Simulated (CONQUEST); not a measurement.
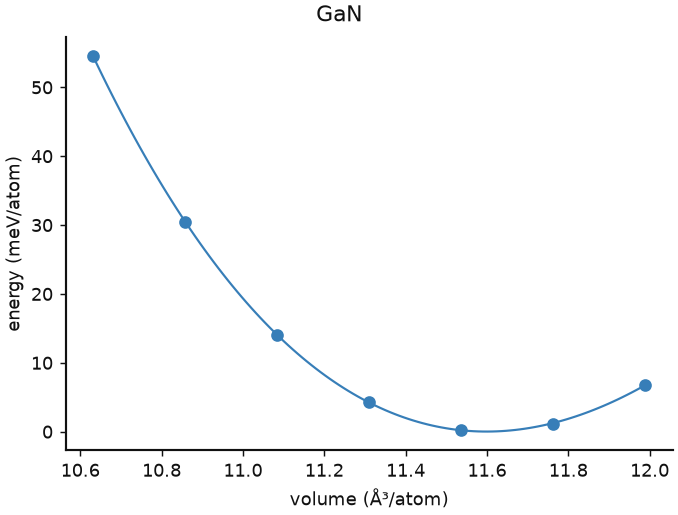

The figure shows the energy against volume for GaN, space group P6_3mc (No. 186).

Cell as given: a = 3.180 Å, b = 5.166 Å, c = 5.508 Å, α = 90.00°, β = 90.00°, γ = 90.00°; 8 atoms.

Method: DFT in numerical atomic orbitals with pseudopotentials, no spin polarisation; energies at scaled volumes of the given cell, shape and fractions fixed, counted from the fit's minimum, third-order Birch-Murnaghan fit (CONQUEST 1.3). Level: PBEsol.

```
         setting                            value
          k mesh                            8×5×5
     occupations                      Fermi–Dirac
  smearing width                          0.05 eV
      potentials             PseudoDojo NC PBEsol
program settings  basis DZP, grid points 36,60,60
```

This calculation gives: equilibrium volume 11.60 Å³/atom and bulk modulus 177 GPa.

Now Ga is replaced by Al on all its sites, which gives AlN in the same structure. The second calculation uses k mesh 9×6×5. How do these quantities change?

The equilibrium volume falls from 11.60 to 10.61 Å³/atom (−8.5 %) and the bulk modulus rises from 177 to 197 GPa (+11 %).

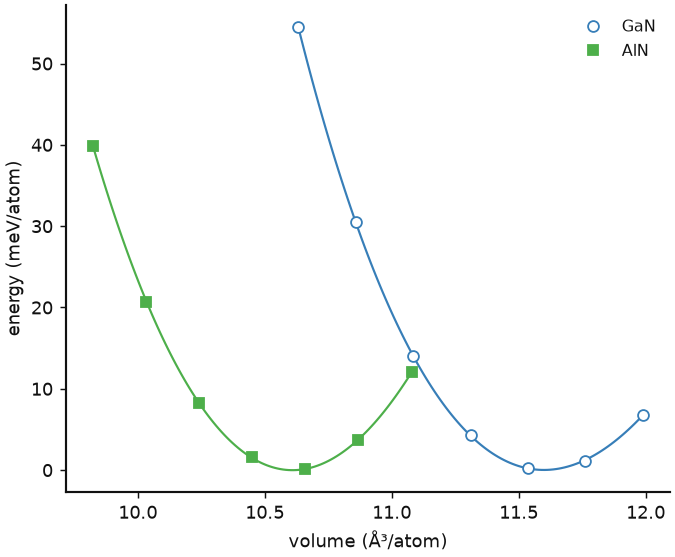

The two results together.

For both, limits of the calculation: shape and atomic fractions are frozen while scaling, which makes layered, chain and framework solids too stiff.

V0 and the bulk modulus come from third-order Birch–Murnaghan fits.

Of two timed runs behind this (PBEsol equation of state), the shorter took 17 min of wall time and the longer 22 min, on one thread of Intel Xeon 6975P-C (Granite Rapids) or Intel Xeon Platinum 8488C (Sapphire Rapids). The hosts were shared, so the times are rough.
